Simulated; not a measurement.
# How the atoms sit in BaAl₂Te₄

BaAl₂Te₄ (space group P4/nbm, No. 125), a = 8.676 Å and c = 6.759 Å. Cell and atoms were relaxed with PBE.

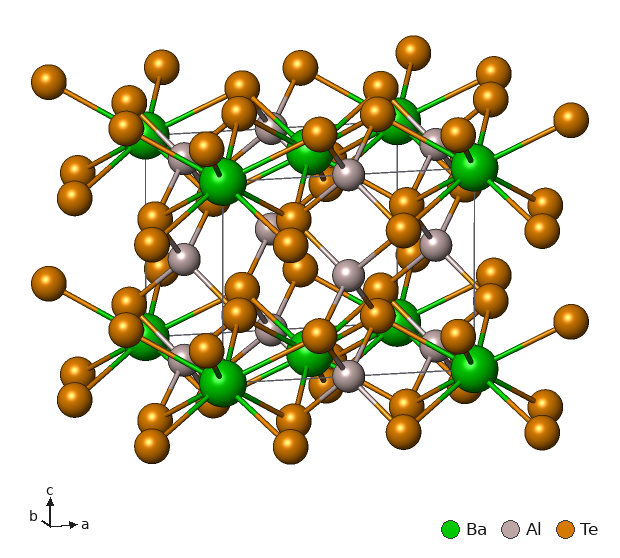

Atoms beyond the cell are drawn where they complete the neighbours of those inside.

Each Ba has eight Te neighbours, 3.65 Å away, at the corners of a square antiprism. Each Al has four Te neighbours, 2.66 Å away, at the corners of a distorted tetrahedron. The BaTe₈ square antiprisms share edges with one another. The AlTe₄ tetrahedra share edges with one another. Each Te is bound to two Al and two Ba. The bonds link all atoms into one three-dimensional net.

With 2 formula units in a cell of 508.7 Å³ the density is 4.58 g/cm³. Whether BaAl₂Te₄ takes this structure at room conditions isn't tested here.

Measured cost: 24 s on 4 threads of Arm Neoverse V2, shared host (cell relaxation, PBE, BaAl2Te4, 14 atoms, k-mesh 3×3×4, cutoff 420 eV).
